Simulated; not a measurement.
# O_i (6-fold void) (+1) in a 56-atom cell of Na2MoO4 (Fd-3m)

Aim: the structure, spin and electronic states of O_i (6-fold void) in Na2MoO4 (Fd-3m) with charge +1. The model is a cell of 56 host atoms with 1 O put in.

Calculated with an electronic-structure code; plane-wave PAW DFT, PBEsol and r2SCAN; relaxation and single points of a defect supercell at fixed charge in a uniform background.

**1. The structure**

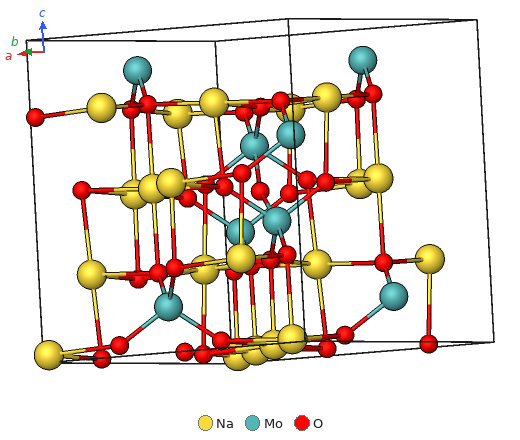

The starting structure, seen from a free direction (sodium yellow, molybdenum teal, oxygen red). Some periodic images of atoms are drawn too.

The cell holds 57 atoms: 16 Na, 8 Mo and 33 O. Its edges and angles: a = 9.086 Å, b = 9.086 Å, c = 9.086 Å, α = 90.0°, β = 90.0°, γ = 90.0°. It derives from Na2MoO4 (space group Fd-3m). Nearest the centre at fractional (0.397, 0.625, 0.353): O57 at 0.00 Å, O36 at 1.98 Å, O54 at 1.98 Å, Mo20 at 1.99 Å, Mo22 at 1.99 Å, O26 at 2.19 Å, O49 at 2.19 Å, O30 at 2.37 Å. The cell carries charge +1.

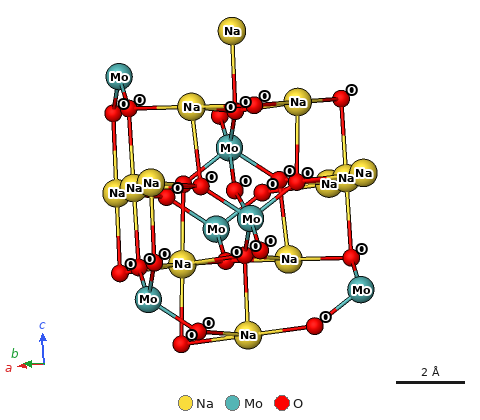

The atoms within 5 Å of the centre.

The host's dielectric constants go in as inputs: 2.94 for the electrons alone, 6.43 with the ions, from a response run on this crystal (DFPT, PBEsol) at that run's own cell.

The cell's shortest repeat is 9.1 Å.

The total moment is held at 1 μB.

**2. Relaxing the atoms, PBEsol**

Random displacements of about 0.05 Å break the site symmetry at the start, so that the relaxation can reach a distorted minimum if there is one. Forces are taken at one point at (¼, ¼, ¼). The cell holds 1 electron fewer than the neutral one, with a uniform background that keeps it neutral on the whole. The electron count is odd, so at least one spin is unpaired; this run locks the moment at 1 μB.

File qp1_M1.relax/input.yaml:

```yaml
crystal:
  lattice:
    - [9.08573038, 0.0, 0.0]
    - [0.0, 9.08573038, 0.0]
    - [0.0, 0.0, 9.08573038]
  atoms:
    - { symbol: Na, position: [0.125, 0.125, 0.125] }
    - { symbol: Na, position: [0.125, 0.625, 0.625] }
    - { symbol: Na, position: [0.625, 0.125, 0.625] }
    - { symbol: Na, position: [0.625, 0.625, 0.125] }
    - { symbol: Na, position: [0.125, 0.375, 0.375] }
    - { symbol: Na, position: [0.125, 0.875, 0.875] }
    - { symbol: Na, position: [0.625, 0.375, 0.875] }
    - { symbol: Na, position: [0.625, 0.875, 0.375] }
    - { symbol: Na, position: [0.375, 0.375, 0.125] }
    - { symbol: Na, position: [0.375, 0.875, 0.625] }
    - { symbol: Na, position: [0.875, 0.375, 0.625] }
    - { symbol: Na, position: [0.875, 0.875, 0.125] }
    - { symbol: Na, position: [0.375, 0.125, 0.375] }
    - { symbol: Na, position: [0.375, 0.625, 0.875] }
    - { symbol: Na, position: [0.875, 0.125, 0.875] }
    - { symbol: Na, position: [0.875, 0.625, 0.375] }
    - { symbol: Mo, position: [0.0, 0.0, 0.5] }
    - { symbol: Mo, position: [0.0, 0.5, 0.0] }
    - { symbol: Mo, position: [0.5, 0.0, 0.0] }
    - { symbol: Mo, position: [0.5, 0.5, 0.5] }
    - { symbol: Mo, position: [0.25, 0.25, 0.75] }
    - { symbol: Mo, position: [0.25, 0.75, 0.25] }
    - { symbol: Mo, position: [0.75, 0.25, 0.25] }
    - { symbol: Mo, position: [0.75, 0.75, 0.75] }
    - { symbol: O, position: [0.36275759, 0.36275759, 0.86275759] }
    - { symbol: O, position: [0.36275759, 0.86275759, 0.36275759] }
    - { symbol: O, position: [0.86275759, 0.36275759, 0.36275759] }
    - { symbol: O, position: [0.86275759, 0.86275759, 0.86275759] }
    - { symbol: O, position: [0.38724241, 0.11275759, 0.11275759] }
    - { symbol: O, position: [0.38724241, 0.61275759, 0.61275759] }
    - { symbol: O, position: [0.88724241, 0.11275759, 0.61275759] }
    - { symbol: O, position: [0.88724241, 0.61275759, 0.11275759] }
    - { symbol: O, position: [0.11275759, 0.11275759, 0.38724241] }
    - { symbol: O, position: [0.11275759, 0.61275759, 0.88724241] }
    - { symbol: O, position: [0.61275759, 0.11275759, 0.88724241] }
    - { symbol: O, position: [0.61275759, 0.61275759, 0.38724241] }
    - { symbol: O, position: [0.11275759, 0.38724241, 0.11275759] }
    - { symbol: O, position: [0.11275759, 0.88724241, 0.61275759] }
    - { symbol: O, position: [0.61275759, 0.38724241, 0.61275759] }
    - { symbol: O, position: [0.61275759, 0.88724241, 0.11275759] }
    - { symbol: O, position: [0.13724241, 0.13724241, 0.86275759] }
    - { symbol: O, position: [0.13724241, 0.63724241, 0.36275759] }
    - { symbol: O, position: [0.63724241, 0.13724241, 0.36275759] }
    - { symbol: O, position: [0.63724241, 0.63724241, 0.86275759] }
    - { symbol: O, position: [0.13724241, 0.36275759, 0.63724241] }
    - { symbol: O, position: [0.13724241, 0.86275759, 0.13724241] }
    - { symbol: O, position: [0.63724241, 0.36275759, 0.13724241] }
    - { symbol: O, position: [0.63724241, 0.86275759, 0.63724241] }
    - { symbol: O, position: [0.38724241, 0.38724241, 0.38724241] }
    - { symbol: O, position: [0.38724241, 0.88724241, 0.88724241] }
    - { symbol: O, position: [0.88724241, 0.38724241, 0.88724241] }
    - { symbol: O, position: [0.88724241, 0.88724241, 0.38724241] }
    - { symbol: O, position: [0.36275759, 0.13724241, 0.63724241] }
    - { symbol: O, position: [0.36275759, 0.63724241, 0.13724241] }
    - { symbol: O, position: [0.86275759, 0.13724241, 0.13724241] }
    - { symbol: O, position: [0.86275759, 0.63724241, 0.63724241] }
    - { symbol: O, position: [0.397476, 0.625, 0.352524] }
  host:
    repeats: [1, 1, 1]
    atoms:
      - { symbol: Na, position: [0.125, 0.125, 0.125] }
      - { symbol: Na, position: [0.125, 0.625, 0.625] }
      # ... 54 more atoms of the perfect host
total_charge: 1
basis:
  ecutwfc: 420
  xc_grid: 2
hamiltonian:
  xc: pbesol
kpoints:
  mp_grid: { grid: [1, 1, 1], shift: [0.25, 0.25, 0.25] }
magnetization:
  spin_polarized: true
  initial_magnetization: 1
  spin_locking: { lock_magnetization: hard }
scf:
  occupations: { method: fixed }
  max_iter: 100
output:
  forces: true
  charged_corrections:
    epsilon: 2.94
    static_epsilon: 6.43
    defect_position: [0.397476, 0.625, 0.352524]
relax:
  f_tol: 0.02
  max_steps: 80
  random_displacement: { amplitude: 0.05, seed: 7896 }
checkpoint:
  write: "../qp1_M1.relax.run"
  compress: false
  write_wavefunctions: true
  write_every: 100000
```

The run is started by

```
> dft run input.yaml --threads 4 --pin off --max-ram 7536MiB --backend cpu --events-out ev --progress --plain --runs-dir out
```

Numbers of over 12 decimals in the logs are rounded to 6 here.

The log of the run:

```text
[... repeated set-up lines and file paths are left out, and long positions are rounded to six places ...]
Engine: dft, aarch64-unknown-linux-gnu
Pseudopotentials: kind: paw
Pseudopotential: Na, paw, valence charge 9, recommended cutoff 420 eV (normal), Na.paw
Pseudopotential: Mo, paw, valence charge 14, recommended cutoff 420 eV (normal), Mo.paw
Pseudopotential: O, paw, valence charge 6, recommended cutoff 420 eV (normal), O.paw
Functional definition: PBEsol
  exchange = pbesol_x
  correlation = pbesol_c
Crystal: 57 atoms, lattice volume = 750.032 Å³
Basis set: ecut = 420 eV, 14771 PW (Γ), exchange–correlation on 128×128×128 points (8 copies of the dense FFT grid, shifted against one another)
Bands: 284, of which v1, the nominal top of the filled ones, is band 227 counted from 1 (226 counted from 0)
Symmetry: 1 space group operations
k-points: 1
Non-local potential: Na, projectors of the file, l = 0: 3, l = 1: 2, l = 2: 1
Non-local potential: Mo, projectors of the file, l = 0: 3, l = 1: 2, l = 2: 2, l = 3: 1
Non-local potential: O, projectors of the file, l = 0: 2, l = 1: 2, l = 2: 1
PAW form: soft (Blöchl's): semilocal exchange-correlation on the pseudo side does not see the compensation charge
PAW frozen core: Na, regenerated for the run's functional, and the local potential with it (the file was generated under x = pbe(κ = 0.804, μ = 0.219515), c = pbe(β = 0.066725))
PAW frozen core: Mo, regenerated for the run's functional, and the local potential with it (the file was generated under x = pbe(κ = 0.804, μ = 0.219515), c = pbe(β = 0.066725))
PAW frozen core: O, regenerated for the run's functional, and the local potential with it (the file was generated under x = pbe(κ = 0.804, μ = 0.219515), c = pbe(β = 0.066725))
PAW one-centre angular grid: Na, 110 points (default); XC on 64 Gauss nodes
PAW one-centre angular grid: Mo, 590 points (default); XC on 64 Gauss nodes
PAW one-centre angular grid: O, 110 points (default); XC on 64 Gauss nodes
Initial density: superposition of atomic densities (chi_scale 0.1, normalization cell, long waves kept (reshape's long-wave potential 0.28 eV rms))
Starting moments: Σ|m| = 1 μB on 57 of 57 sites
Initial wavefunctions: pseudopotential atomic-orbital guess
Functional: x = pbesol(κ = 0.804, μ = 0.123457), c = pbesol(β = 0.046)
SCF iter   1: F=—  HF=-81387.047023 eV  |F-HF|=—  |Δ(HF+E_count)|=         —  Δρ=6.61e-2 (↑6.08e-2 ↓6.61e-2)  dr2=2.13e2  dr2_m=7.71e-1  M=1.000 μB ∫|m|=1.075 μB  β_m=0.30  ethr=3.10e-3  ⟨swp⟩=5.0  Hψ=1470  notcnv=0  defer=106
preconditioner: auto → Resta (q_TF=auto, 2.508 Å⁻¹)  ε∞=4.0  [insulator: Δε(μ)=0.099 eV  Ē_g=12.732 eV  n_scr=202 (ndim 8)  ℏωp=21.9 eV  f_vac=0.000  ε∞_Penn≈4.0]
spin=Collinear: Resta preconditioning applied to the charge; magnetization (m = ρ↑ − ρ↓) channel mixes plain (no charge-response kernel on spin).
SCF iter   2: F=—  HF=-81347.300508 eV  |F-HF|=—  |Δ(HF+E_count)|=    3.97e1  Δρ=3.30e-2 (↑3.30e-2 ↓3.26e-2)  dr2=4.36e1  dr2_m=2.70e-1  M=1.000 μB ∫|m|=1.133 μB  β_m=0.38  ethr=3.10e-3  ⟨swp⟩=3.0  Hψ=1014  notcnv=0  defer=108
SCF iter   3: F=—  HF=-81336.916594 eV  |F-HF|=—  |Δ(HF+E_count)|=    1.04e1  Δρ=2.06e-2 (↑2.00e-2 ↓2.06e-2)  dr2=1.43e1  dr2_m=2.36e-1  M=1.000 μB ∫|m|=1.132 μB  β_m=0.42  ethr=3.10e-3  ⟨swp⟩=3.0  Hψ=986  notcnv=0  defer=105
SCF iter   4: F=—  HF=-81334.942970 eV  |F-HF|=—  |Δ(HF+E_count)|=    1.97e0  Δρ=2.03e-2 (↑2.03e-2 ↓2.01e-2)  dr2=1.38e1  dr2_m=6.77e-2  M=1.000 μB ∫|m|=1.187 μB  β_m=0.38  ethr=3.10e-3  ⟨swp⟩=3.0  Hψ=804  notcnv=0  defer=108
SCF iter   5: F=—  HF=-81333.476676 eV  |F-HF|=—  |Δ(HF+E_count)|=    1.47e0  Δρ=1.15e-2 (↑1.15e-2 ↓9.83e-3)  dr2=3.88e0  dr2_m=3.54e-2  M=1.000 μB ∫|m|=1.247 μB  β_m=0.39  ethr=3.04e-3  ⟨swp⟩=2.0  Hψ=874  notcnv=0  defer=105
SCF iter   6: F=—  HF=-81333.096093 eV  |F-HF|=—  |Δ(HF+E_count)|=   3.81e-1  Δρ=7.82e-3 (↑7.82e-3 ↓6.67e-3)  dr2=1.24e0  dr2_m=5.94e-2  M=1.000 μB ∫|m|=1.400 μB  β_m=0.38  ethr=8.57e-4  ⟨swp⟩=2.0  Hψ=662  notcnv=0  defer=109
SCF iter   7: F=—  HF=-81333.005733 eV  |F-HF|=—  |Δ(HF+E_count)|=   9.04e-2  Δρ=1.24e-2 (↑1.24e-2 ↓2.77e-3)  dr2=2.03e0  dr2_m=2.77e-1  M=1.000 μB ∫|m|=2.601 μB  β_m=0.43  ethr=2.74e-4  ⟨swp⟩=2.0  Hψ=839  notcnv=0  defer=110
SCF iter   8: F=—  HF=-81333.038698 eV  |F-HF|=—  |Δ(HF+E_count)|=   3.30e-2  Δρ=7.26e-3 (↑7.26e-3 ↓3.62e-3)  dr2=6.49e-1  dr2_m=9.77e-2  M=1.000 μB ∫|m|=1.810 μB  β_m=0.41  ethr=2.74e-4  ⟨swp⟩=2.0  Hψ=660  notcnv=0  defer=111
SCF iter   9: F=—  HF=-81333.027345 eV  |F-HF|=—  |Δ(HF+E_count)|=   1.14e-2  Δρ=6.84e-3 (↑6.84e-3 ↓2.65e-3)  dr2=2.64e-1  dr2_m=1.28e-1  M=1.000 μB ∫|m|=2.110 μB  β_m=0.54  ethr=1.43e-4  ⟨swp⟩=2.0  Hψ=837  notcnv=0  defer=110
SCF iter  10: F=—  HF=-81333.094573 eV  |F-HF|=—  |Δ(HF+E_count)|=   6.72e-2  Δρ=5.29e-3 (↑5.29e-3 ↓2.91e-3)  dr2=2.33e-1  dr2_m=8.34e-2  M=1.000 μB ∫|m|=2.357 μB  β_m=0.51  ethr=5.82e-5  ⟨swp⟩=3.0  Hψ=732  notcnv=0  defer=111
SCF iter  11: F=—  HF=-81333.138714 eV  |F-HF|=—  |Δ(HF+E_count)|=   4.41e-2  Δρ=3.56e-3 (↑3.56e-3 ↓1.96e-3)  dr2=1.71e-1  dr2_m=2.50e-2  M=1.000 μB ∫|m|=2.540 μB  β_m=0.54  ethr=5.15e-5  ⟨swp⟩=3.0  Hψ=733  notcnv=0  defer=111
SCF iter  12: F=—  HF=-81333.133103 eV  |F-HF|=—  |Δ(HF+E_count)|=   5.61e-3  Δρ=2.41e-3 (↑2.41e-3 ↓1.12e-3)  dr2=6.80e-2  dr2_m=1.36e-2  M=1.000 μB ∫|m|=2.636 μB  β_m=0.55  ethr=3.78e-5  ⟨swp⟩=2.0  Hψ=871  notcnv=0  defer=111
SCF iter  13: F=—  HF=-81333.130472 eV  |F-HF|=—  |Δ(HF+E_count)|=   2.63e-3  Δρ=2.06e-3 (↑2.06e-3 ↓5.00e-4)  dr2=4.27e-2  dr2_m=9.27e-3  M=1.000 μB ∫|m|=2.604 μB  β_m=0.68  ethr=1.50e-5  ⟨swp⟩=2.0  Hψ=692  notcnv=0  defer=111
SCF iter  14: F=—  HF=-81333.131159 eV  |F-HF|=—  |Δ(HF+E_count)|=   6.86e-4  Δρ=1.71e-3 (↑1.71e-3 ↓3.80e-4)  dr2=3.44e-2  dr2_m=5.83e-3  M=1.000 μB ∫|m|=2.614 μB  β_m=0.78  ethr=9.43e-6  ⟨swp⟩=2.0  Hψ=599  notcnv=0  defer=111
SCF iter  15: F=—  HF=-81333.130982 eV  |F-HF|=—  |Δ(HF+E_count)|=   1.77e-4  Δρ=1.31e-3 (↑1.31e-3 ↓7.37e-4)  dr2=1.93e-2  dr2_m=4.44e-3  M=1.000 μB ∫|m|=2.623 μB  β_m=0.19  ethr=7.60e-6  ⟨swp⟩=2.0  Hψ=727  notcnv=0  defer=111
SCF iter  16: F=—  HF=-81333.129939 eV  |F-HF|=—  |Δ(HF+E_count)|=   1.04e-3  Δρ=8.86e-4 (↑8.86e-4 ↓3.96e-4)  dr2=7.55e-3  dr2_m=2.11e-3  M=1.000 μB ∫|m|=2.629 μB  β_m=0.56  ethr=4.27e-6  ⟨swp⟩=2.0  Hψ=693  notcnv=0  defer=111
SCF iter  17: F=—  HF=-81333.131697 eV  |F-HF|=—  |Δ(HF+E_count)|=   1.76e-3  Δρ=3.62e-4 (↑3.62e-4 ↓2.21e-4)  dr2=8.35e-4  dr2_m=4.50e-4  M=1.000 μB ∫|m|=2.651 μB  β_m=0.64  ethr=1.67e-6  ⟨swp⟩=2.0  Hψ=729  notcnv=0  defer=111
[...]
relax step  26: F+E_penalty+E_count = -81337.64173231 eV  Δ(F+E_penalty+E_count) = +7.731e-5 eV  max|allowed force component| = 3.674e-2 eV/Å  Δτ_max = 0.0141 Å  (8 SCF iters, rejected (line search))
relax step  27: F+E_penalty+E_count = -81337.64180975 eV  Δ(F+E_penalty+E_count) = -1.339e-7 eV  max|allowed force component| = 2.077e-2 eV/Å  Δτ_max = 0.0000 Å  (8 SCF iters, accepted)
relax step  28: F+E_penalty+E_count = -81337.64173266 eV  Δ(F+E_penalty+E_count) = +7.709e-5 eV  max|allowed force component| = 3.713e-2 eV/Å  Δτ_max = 0.0143 Å  (8 SCF iters, rejected (line search))
SCF iter   1: F=—  HF=-81337.639997 eV  |F-HF|=—  |Δ(HF+E_count)|=         —  Δρ=2.82e-4 (↑2.82e-4 ↓2.50e-4)  dr2=5.47e-4  dr2_m=2.28e-4  M=1.000 μB ∫|m|=1.134 μB  β_m=0.30  ethr=1.15e-6  ⟨swp⟩=4.0  Hψ=1127  notcnv=0  defer=111
SCF iter   2: F=—  HF=-81337.640011 eV  |F-HF|=—  |Δ(HF+E_count)|=   1.48e-5  Δρ=2.01e-4 (↑2.01e-4 ↓1.62e-4)  dr2=1.70e-4  dr2_m=1.15e-4  M=1.000 μB ∫|m|=1.134 μB  β_m=0.49  ethr=1.21e-7  ⟨swp⟩=2.0  Hψ=758  notcnv=0  defer=103
SCF iter   3: F=—  HF=-81337.640061 eV  |F-HF|=—  |Δ(HF+E_count)|=   4.97e-5  Δρ=8.15e-5 (↑7.92e-5 ↓8.15e-5)  dr2=9.53e-5  dr2_m=1.78e-5  M=1.000 μB ∫|m|=1.134 μB  β_m=0.48  ethr=3.76e-8  ⟨swp⟩=2.0  Hψ=815  notcnv=0  defer=103
SCF iter   4: F=—  HF=-81337.641850 eV  |F-HF|=—  |Δ(HF+E_count)|=   1.79e-3  Δρ=1.48e-5 (↑1.28e-5 ↓1.48e-5)  dr2=3.61e-6  dr2_m=3.72e-7  M=1.000 μB ∫|m|=1.134 μB  β_m=0.51  ethr=2.10e-8  ⟨swp⟩=2.0  Hψ=819  notcnv=0  defer=103
SCF iter   5: F=—  HF=-81337.641850 eV  |F-HF|=—  |Δ(HF+E_count)|=   1.04e-7  Δρ=8.93e-6 (↑7.20e-6 ↓8.93e-6)  dr2=1.11e-6  dr2_m=1.45e-7  M=1.000 μB ∫|m|=1.134 μB  β_m=0.61  ethr=7.97e-10  ⟨swp⟩=2.0  Hψ=822  notcnv=0  defer=103
SCF iter   6: F=—  HF=-81337.641850 eV  |F-HF|=—  |Δ(HF+E_count)|=   8.77e-8  Δρ=4.13e-6 (↑3.45e-6 ↓4.13e-6)  dr2=3.23e-7  dr2_m=2.77e-8  M=1.000 μB ∫|m|=1.134 μB  β_m=0.61  ethr=2.46e-10  ⟨swp⟩=2.0  Hψ=821  notcnv=0  defer=103
iter 7 did not close the SCF: its close was put off for a magnetic moment that had not settled (scf_convergence_deferred on its scf_iter line)
SCF iter   7: F=-81337.641850 eV  HF=-81337.641850 eV  |F-HF|=2.60e-8  |Δ(HF+E_count)|=   1.91e-9  Δρ=1.56e-6 (↑1.20e-6 ↓1.56e-6)  dr2=5.97e-8  dr2_m=2.71e-9  M=1.000 μB ∫|m|=1.134 μB  β_m=0.59  ethr=2.21e-11  ⟨swp⟩=3.5  Hψ=1435  notcnv=0
SCF iter   8: F=-81337.641850 eV  HF=-81337.641850 eV  |F-HF|=1.64e-9  |Δ(HF+E_count)|=  8.73e-10  Δρ=5.75e-7 (↑4.73e-7 ↓5.75e-7)  dr2=8.43e-9  dr2_m=2.88e-10  M=1.000 μB ∫|m|=1.134 μB  ethr=1.32e-11  ⟨swp⟩=1.0  Hψ=1398  notcnv=0
SCF 29 converged in 8 iterations: F = -81337.641850 eV  dr2 = 8.43e-9
relax step  29: F+E_penalty+E_count = -81337.64185020 eV  Δ(F+E_penalty+E_count) = -4.045e-5 eV  max|allowed force component| = 3.852e-3 eV/Å  Δτ_max = 0.0067 Å  (8 SCF iters, accepted)
NSCF: frozen V_eff on 1 k-points
the band table was solved once a step of the walk had ended and its energy, with any forces and stress, was formed, with the checks that follow a solve (2270 applications of the Hamiltonian). They found nothing against the state; [...]
SCF converged after 8 iterations
Stability checked in part: among states of this total moment the steps that led to this state did not find it unstable. No probe was made; neither looks for a lower state of another moment (fixed_total_moment; see scf.lower_state_search)
Magnetization: 1.0000 μB (227.0000 up, 226.0000 down)
Absolute magnetization: 1.1361 μB (∫|ρ↑−ρ↓|, with the PAW one-centre terms)
Spin contamination: 0.0032 ħ² per cell (⟨S²⟩ above its minimum at these occupations)
Per-site moments (μB) at R_I (Å): [(4.235508661528591e-5, 0.973948), (0.000148346, 0.964740), (-6.759157352404498e-6, 0.964148), [... 54 left out ...]
Free energy (F): -81337.641850 eV
Harris-Foulkes:  -81337.641850 eV  (|F-HF|=1.64e-9)
Internal energy: -81337.641850 eV  (E = F + TS)
E sigma→0 (E₀):  -81337.641850 eV
Fermi energy:    4.334468 (↑ 4.334468, ↓ 4.323756) eV
--- Per-component energies (eV) ---
  E_band       = -5539.895845
  E_kinetic    = 11184.009402
  E_local      = -41941.140695  (includes V_loc(G=0)·N_el)
  E_nonlocal   = 4589.866206
  E_hartree    = 14622.451552
  E_xc         = -4455.040110
  E_vxc        = -5675.336016  (∫ρ·V_xc dr)
  E_paw        = -34216.969140  (= ΣΔE_a)
  E_vpaw       = -2942.280034  (= ΣTr[D̂ρ^β])
  E_aug_tail   = 0.081983  (compensation charges beyond the density's cutoff)
  E_ewald      = -31124.615044
  E_core_change = 3.713996  (= ΣΔE_core)
  E_smearing   = -0.000000  (= −TS)
  E_closure    = 0.000000  (closes the sum)
  E_deformation_potential = 14.096452  (in the stress; not in F)
  Σ components = -81337.641850   (vs F -81337.641850, Δ=0.00e0)
--- Forces (eV/Å), atoms counted from 1 ---
  atom   1  Na     0.00011654     0.00046029    -0.00014728
  atom   2  Na     0.00008123    -0.00034553     0.00014019
  [... 1 atom left out ...]
  atom   4  Na     0.00005198    -0.00052019     0.00052714
  [... 15 atoms left out ...]
  atom  20  Mo     0.00266436    -0.00129662    -0.00117987
  [... 1 atom left out ...]
  atom  22  Mo    -0.00282503     0.00107825     0.00178239
  [... 3 atoms left out ...]
  atom  26  O     -0.00014812     0.00050985    -0.00035294
  [... 3 atoms left out ...]
  atom  30  O      0.00002765     0.00105087     0.00034046
  [... 5 atoms left out ...]
  atom  36  O      0.00062085    -0.00230347     0.00145601
  [... 5 atoms left out ...]
  atom  42  O      0.00043440     0.00121978    -0.00118238
  [... 6 atoms left out ...]
  atom  49  O      0.00118004     0.00076968     0.00006561
  [... 4 atoms left out ...]
  atom  54  O      0.00137014    -0.00172001    -0.00193010
  [... 2 atoms left out ...]
  atom  57  O     -0.00385591     0.00049604     0.00030138
  max |Σ_I F_I| component: 1.96e-4 eV/Å
--- Charged-cell corrections in eV (Makov–Payne, q = +1.000 e, ε = 6.430) ---
  F (periodic)     = -81337.641850  (uncorrected; the corrections below are reported, never added to it)
  E_corr1          = +0.349668  (monopole, q²α_M/2εL)
  F Makov-Payne    = -81337.292182  (F + E_corr1; no measured alignment; for a localised charge, not one spread in a band: unchecked)
  no potential alignment in this run, which stands beside a crystal: run the host's input off dft write-host-input, and read the two finished runs by dft place-levels (neither reads a slab, a wire or a sheet, whose cell leaves a vacuum)
--- Band table (eV) ---
  k-point 0 ↑: bands = ["-56.7746", "-55.9225", "-55.8740", "-55.8293", [... 276 left out ...] "14.3614", "14.4336", "14.5893", "14.7615"]
  k-point 0 ↓: bands = ["-56.7832", "-55.9289", "-55.8777", "-55.8307", [... 276 left out ...] "14.3691", "14.4390", "14.5967", "14.7732"]
--- Relaxed structure (29 steps of the walk, 24 accepted, 0 SCFs on fresh bases) ---
  F+E_penalty+E_count = -81337.64185020 eV   max|allowed force component| = 3.852e-3 eV/Å
  atoms:
    - { symbol: Na, position: [0.119773, 0.126838, 0.124278] }
    - { symbol: Na, position: [0.116012, 0.622958, 0.629128] }
    [... 1 atom left out ...]
    - { symbol: Na, position: [0.628876, 0.634447, 0.103150] }
    [... 15 atoms left out ...]
    - { symbol: Mo, position: [0.484961, 0.489268, 0.510327] }
    [... 1 atom left out ...]
    - { symbol: Mo, position: [0.251501, 0.751460, 0.249600] }
    [... 3 atoms left out ...]
    - { symbol: O, position: [0.362424, 0.866227, 0.361851] }
    [... 3 atoms left out ...]
    - { symbol: O, position: [0.378223, 0.603557, 0.621560] }
    [... 5 atoms left out ...]
    - { symbol: O, position: [0.664602, 0.569448, 0.408002] }
    [... 5 atoms left out ...]
    - { symbol: O, position: [0.147939, 0.634754, 0.366210] }
    [... 6 atoms left out ...]
    - { symbol: O, position: [0.377013, 0.379777, 0.396589] }
    [... 4 atoms left out ...]
    - { symbol: O, position: [0.366654, 0.638351, 0.137870] }
    [... 2 atoms left out ...]
    - { symbol: O, position: [0.548512, 0.653951, 0.362317] }
```

It took 19 min on 4 threads of Arm Neoverse N1, shared host; peak memory 2.5 GiB.

(Continued in part 2 of 2.)

[Logs are printed without paths, hosts, clocks, repeated set-up lines and the standing remarks that a program may print on its own settings, such as how far it seeks lower states.]

[Hosts, paths, dates, database ids (printed as entryN), source tags and the programs' standing remarks are cut or masked in the printed files.]

[A defect's name tells the site on which it was built; relaxed atoms can leave that site.]

[For some hosts the program warned that the k-mesh of the response run may be too coarse for force constants and the static dielectric constant; such warnings are not shown here.]
